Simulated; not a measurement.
# AlGe (quartet): one geometry, many settings at distance Ge1–Al2 = 1.996 Å

What do other methods and options give for AlGe (quartet) at this geometry, and how long do they take?

Computed with an electronic-structure code, Gaussian basis. Level: the settings change from run to run.

15 further runs of the same task are left out: 13 that didn't finish, 2 set aside as unsound or not needed.

**1. The system**

The geometry derives from a PBE0/def2-TZVP stationary point (not a proven minimum). One bond is set to the value named and the two fragments are kept rigid. No spin-orbit coupling is included. The filled d shell of Ge may be among the frozen orbitals whatever the setting's name suggests; the logs give the count.

2 atoms, charge 0, spin multiplicity 4.

Atoms are counted from 1 here; the program's logs count them from 0.

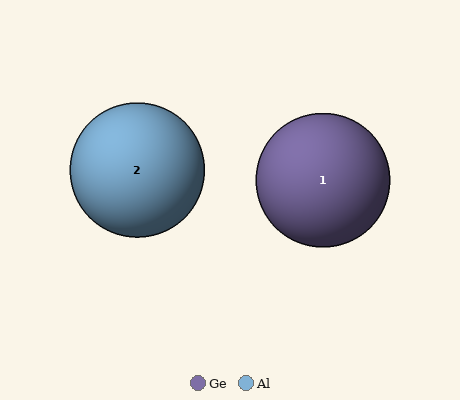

The geometry (germanium purple, aluminium light blue); atoms are numbered from 1 in the order of the file.

**2. CCSD on UHF/STO-3G**

in.yaml reads:

```yaml
crystal:
  periodic: [false, false, false]
  atoms:
    - {symbol: Ge, position_ang: [0.000000, 0.000000, 0.000000]}
    - {symbol: Al, position_ang: [0.000000, 0.000000, 1.996000]}
basis:
  gaussian: {orbitals: STO-3G}
magnetization: {spin_polarized: true, initial_magnetization: 3}
hamiltonian: {pseudopotentials: {relativity: scalar}}
correlation: {method: ccsd, electrons: valence, diis_vectors: 4}
accuracy: high
```

Run with:

```
$ dft run in.yaml --threads 1 --pin off --events-out ev --progress --plain --max-ram 2393MiB
```

Standard output:

```text
Functional definition: HF
  name "HF"
  cite "Fock, Z. Phys. 61, 126 (1930) doi:10.1007/BF01340294"
  parent pbe
  exchange = exact_x
  correlation = 0
377 factors; integrals over basis functions are off by at most 5.1e-9 eV
mean field evaluation 1: about -62796.3403 eV, gradient 8.8e0 eV
mean field evaluation 2: about -62796.3573 eV, gradient 8.8e0 eV
mean field evaluation 4: about -62797.2483 eV, gradient 8.8e-1 eV
mean field evaluation 8: about -62797.2834 eV, gradient 1.6e-5 eV
mean field evaluation 16: about -62797.2306 eV, gradient 8.8e-1 eV
mean field evaluation 32: about -62787.0128 eV, gradient 1.8e-1 eV
mean field evaluation 64: about -62787.1459 eV, gradient 3.9e0 eV
mean field evaluation 96: about -62788.9517 eV, gradient 1.1e1 eV
mean field -62797.28352910 eV, -2307.7576041670 hartree, gradient 8.2e-9 eV, S^2 3.758899; 1 other end points of the search recorded, 0 dependent functions left out
determinant -62797.28352910 eV, -2307.7576041670 hartree, with singles and doubles -62798.73958991 eV, -2307.8111134147 hartree
determinant -62794.29159988 eV, -2307.6476527959 hartree, with singles and doubles -62796.03128341 eV, -2307.7115849867 hartree
14 core orbitals not correlated: weight in the atoms' cores, before any rotation towards them, 0.999 or more for the frozen orbitals, at most 0.000 for the correlated occupied ones
reference -62797.28352910 eV, -2307.7576041670 hartree; 10, 7 occupied and 3, 6 virtual orbitals, 377 factors
second order -0.95453895 eV of doubles, -0.00000000 eV of singles
cycle   1  -1.45638681 eV  change   -3.3e-4 eV  update   2.0e-3
cycle   2  -1.45659035 eV  change   -2.0e-4 eV  update   1.4e-3
cycle   3  -1.45690656 eV  change   -3.2e-4 eV  update   9.7e-4
cycle   4  -1.45693609 eV  change   -3.0e-5 eV  update   2.4e-4
cycle   5  -1.45715059 eV  change   -2.1e-4 eV  update   1.2e-4
cycle   6  -1.45725419 eV  change   -1.0e-4 eV  update   3.3e-5
cycle   7  -1.45729265 eV  change   -3.8e-5 eV  update   1.2e-5
cycle   8  -1.45730279 eV  change   -1.0e-5 eV  update   5.0e-6
cycle   9  -1.45730228 eV  change    5.1e-7 eV  update   1.7e-6
cycle  10  -1.45730154 eV  change    7.4e-7 eV  update   9.5e-7
cycle  11  -1.45730105 eV  change    4.9e-7 eV  update   5.9e-7
cycle  12  -1.45730105 eV  change    1.3e-9 eV  update   3.6e-7
cycle  13  -1.45730121 eV  change   -1.6e-7 eV  update   1.7e-7
cycle  14  -1.45730137 eV  change   -1.6e-7 eV  update   7.9e-8
cycle  15  -1.45730146 eV  change   -8.6e-8 eV  update   4.4e-8
cycle  16  -1.45730150 eV  change   -3.8e-8 eV  update   2.1e-8
cycle  17  -1.45730161 eV  change   -1.2e-7 eV  update   6.9e-8
cycle  18  -1.45730170 eV  change   -8.1e-8 eV  update   3.7e-8
cycle  19  -1.45730171 eV  change   -9.7e-9 eV  update   1.3e-8
cycle  20  -1.45730170 eV  change    3.1e-9 eV  update   5.9e-9
cycle  21  -1.45730170 eV  change    1.3e-9 eV  update   2.9e-9
cycle  22  -1.45730170 eV  change   1.5e-10 eV  update   1.2e-9
Total energy: -62798.74083080 eV, -2307.8111590167 hartree
Relativity: scalar
```

Run time: 0.78 s. Hardware: 1 thread of Arm Neoverse V1, shared host.

From the report: ⟨S²⟩ of the determinant 3.759 (pure quartet: 3.75); correlation -1.4573 eV; T1 0.017; largest double amplitude 0.11.

**3. HF/cc-pVDZ**

in.yaml reads:

```yaml
crystal:
  periodic: [false, false, false]
  atoms:
    - {symbol: Ge, position_ang: [0.000000, 0.000000, 0.000000]}
    - {symbol: Al, position_ang: [0.000000, 0.000000, 1.996000]}
basis:
  gaussian: {orbitals: cc-pVDZ}
magnetization: {spin_polarized: false, initial_magnetization: 3}
hamiltonian: {xc: hf}
output: {forces: true, orbitals: {seedname: orbitals}}
```

Same command.

Standard output:

```text
Functional definition: HF
  name "HF"
  cite "Fock, Z. Phys. 61, 126 (1930) doi:10.1007/BF01340294"
  parent pbe
  exchange = exact_x
  correlation = 0
511 factors; integrals over basis functions are off by at most 9.9e-4 eV
mean field evaluation 1: about -63052.6313 eV, gradient 4.6e0 eV
mean field evaluation 2: about -63052.6747 eV, gradient 4.8e0 eV
mean field evaluation 4: about -63052.9377 eV, gradient 5.7e-1 eV
mean field evaluation 8: about -63052.9431 eV, gradient 1.3e-1 eV
mean field evaluation 16: about -63052.9446 eV, gradient 1.6e-5 eV
mean field evaluation 32: about -63049.5537 eV, gradient 7.1e-1 eV
mean field evaluation 64: about -63049.1235 eV, gradient 8.5e0 eV
mean field -63052.94459783 eV, -2317.1529751492 hartree, gradient 1.6e-5 eV, S^2 3.750000; 2 other end points of the search recorded, 0 dependent functions left out
the calculation of the forces begins
reference -63052.94459783 eV, -2317.1529751492 hartree; 24, 21 occupied and 21, 24 virtual orbitals, 511 factors
Total energy: -63052.94459783 eV, -2317.1529751492 hartree
Atom 0 at     0.000000     0.000000     0.000000 Å, force     0.000000    -0.000000    -9.181683 eV/Å
Atom 1 at     0.000000     0.000000     1.996000 Å, force    -0.000000     0.000000     9.181683 eV/Å
Dipole moment:     0.000000     0.000000     0.241064 e Å
```

It took 1.3 s on 1 thread of Arm Neoverse V1, shared host.

**4. NEVPT4(SD)(3,4)/6-31G**

in.yaml reads:

```yaml
crystal:
  periodic: [false, false, false]
  atoms:
    - {symbol: Ge, position_ang: [0.000000, 0.000000, 0.000000]}
    - {symbol: Al, position_ang: [0.000000, 0.000000, 1.996000]}
basis:
  gaussian: {orbitals: 6-31G}
magnetization: {spin_polarized: false, initial_magnetization: 3}
correlation: {method: fic_nevpt4_sd, electrons: valence, active_space: {window: {electrons: 3, orbitals: 4}, states: [{multiplicity: 4, weights: [0.5, 0.5, 0.5]}]}}
```

Launched as before.

Standard output:

```text
Functional definition: HF
  name "HF"
  cite "Fock, Z. Phys. 61, 126 (1930) doi:10.1007/BF01340294"
  parent pbe
  exchange = exact_x
  correlation = 0
671 factors; integrals over basis functions are off by at most 6.9e-8 eV
mean field evaluation 1: about -63043.3144 eV, gradient 4.7e0 eV
mean field evaluation 2: about -63043.3657 eV, gradient 4.9e0 eV
mean field evaluation 4: about -63043.6498 eV, gradient 7.2e-1 eV
mean field evaluation 8: about -63043.6556 eV, gradient 1.7e-1 eV
mean field evaluation 16: about -63043.6564 eV, gradient 1.2e-6 eV
mean field evaluation 32: about -63043.6461 eV, gradient 2.0e-1 eV
mean field -63043.65643635 eV, -2316.8116415106 hartree, gradient 1.2e-6 eV, S^2 3.750000; 6 other end points of the search recorded, 0 dependent functions left out
reference -63043.65643635 eV, -2316.8116415106 hartree; 24, 21 occupied and 18, 21 virtual orbitals, 671 factors
state -63043.61245925 eV, -2316.8100253821 hartree
state -63040.75779950 eV, -2316.7051185712 hartree
state -63040.10148672 eV, -2316.6809995216 hartree
state -63043.61245925 eV, -2316.8100253821 hartree; corrected -63049.69348132 eV, -2317.0334988214 hartree
state -63040.75779950 eV, -2316.7051185712 hartree; corrected -63046.95861710 eV, -2316.9329944149 hartree
state -63040.10148672 eV, -2316.6809995216 hartree; corrected -63045.75659416 eV, -2316.8888208868 hartree
Total energy: -63047.46956419 eV, -2316.9517713744 hartree
```

Wall time 2.5 s (1 thread of Arm Neoverse V1, shared host).

From the report: 3 determinants; active occupations (of the averaged states) 1.00, 0.67, 0.67, 0.67.

**5. CASSCF(3,4)/def2-SVP**

in.yaml reads:

```yaml
crystal:
  periodic: [false, false, false]
  atoms:
    - {symbol: Ge, position_ang: [0.000000, 0.000000, 0.000000]}
    - {symbol: Al, position_ang: [0.000000, 0.000000, 1.996000]}
basis:
  gaussian: {orbitals: def2-SVP}
magnetization: {spin_polarized: false, initial_magnetization: 3}
correlation: {active_space: {window: {electrons: 3, orbitals: 4}}}
output: {forces: true}
```

Launched as before.

Standard output:

```text
Functional definition: HF
  name "HF"
  cite "Fock, Z. Phys. 61, 126 (1930) doi:10.1007/BF01340294"
  parent pbe
  exchange = exact_x
  correlation = 0
473 factors; integrals over basis functions are off by at most 1.0e-3 eV
mean field evaluation 1: about -63044.1295 eV, gradient 4.8e0 eV
mean field evaluation 2: about -63044.1515 eV, gradient 4.8e0 eV
mean field evaluation 4: about -63044.3961 eV, gradient 6.3e-1 eV
mean field evaluation 8: about -63044.4002 eV, gradient 1.5e-1 eV
mean field evaluation 16: about -63044.1558 eV, gradient 1.8e0 eV
mean field evaluation 32: about -63043.3977 eV, gradient 4.4e0 eV
mean field -63044.40118193 eV, -2316.8390104059 hartree, gradient 3.2e-6 eV, S^2 3.750000; 6 other end points of the search recorded, 0 dependent functions left out
reference -63044.40118193 eV, -2316.8390104059 hartree; 24, 21 occupied and 26, 29 virtual orbitals, 473 factors
state -63044.40118193 eV, -2316.8390104059 hartree
the calculation of the forces begins
Total energy: -63044.40118193 eV, -2316.8390104059 hartree
Atom 0 at     0.000000     0.000000     0.000000 Å, force     0.000000    -0.000000    -9.011812 eV/Å
Atom 1 at     0.000000     0.000000     1.996000 Å, force    -0.000000     0.000000     9.011812 eV/Å
Dipole moment:    -0.000000     0.000000     0.222063 e Å
```

Wall time 1.6 s (1 thread of Arm Neoverse V1, shared host).

From the report: 4 determinants; active occupations 1.00, 1.00, 1.00, 0.00. With so small a space the active step adds no correlation: the energy is the mean field's.

**6. CASCI(5,6)/def2-SVP**

in.yaml, as its differences from that of step 5:

```diff
@@ -8,3 +8,3 @@
 magnetization: {spin_polarized: false, initial_magnetization: 3}
-correlation: {active_space: {window: {electrons: 3, orbitals: 4}}}
+correlation: {active_space: {window: {electrons: 5, orbitals: 6}, fixed_orbitals: true}}
 output: {forces: true}
```

The command is unchanged.

Standard output:

```text
Functional definition: HF
  name "HF"
  cite "Fock, Z. Phys. 61, 126 (1930) doi:10.1007/BF01340294"
  parent pbe
  exchange = exact_x
  correlation = 0
473 factors; integrals over basis functions are off by at most 1.0e-3 eV
mean field evaluation 1: about -63044.1295 eV, gradient 4.8e0 eV
mean field evaluation 2: about -63044.1515 eV, gradient 4.8e0 eV
mean field evaluation 4: about -63044.3961 eV, gradient 6.3e-1 eV
mean field evaluation 8: about -63044.4002 eV, gradient 1.5e-1 eV
mean field evaluation 16: about -63044.1558 eV, gradient 1.8e0 eV
mean field evaluation 32: about -63043.3977 eV, gradient 4.4e0 eV
mean field -63044.40118193 eV, -2316.8390104059 hartree, gradient 3.2e-6 eV, S^2 3.750000; 6 other end points of the search recorded, 0 dependent functions left out
reference -63044.40118193 eV, -2316.8390104059 hartree; 24, 21 occupied and 26, 29 virtual orbitals, 473 factors
state -63044.91831309 eV, -2316.8580146255 hartree
the calculation of the forces begins
Total energy: -63044.91831309 eV, -2316.8580146255 hartree
Atom 0 at     0.000000     0.000000     0.000000 Å, force    -0.000000    -0.000000    -9.320908 eV/Å
Atom 1 at     0.000000     0.000000     1.996000 Å, force     0.000000     0.000000     9.320908 eV/Å
Dipole moment:     0.000000     0.000000    -0.016323 e Å
```

Run time: 1.4 s. Hardware: 1 thread of Arm Neoverse V1, shared host.

From the report: 24 determinants; active occupations 1.94, 1.02, 0.99, 0.99, 0.03, 0.03.

(Continued in part 2 of 2.)
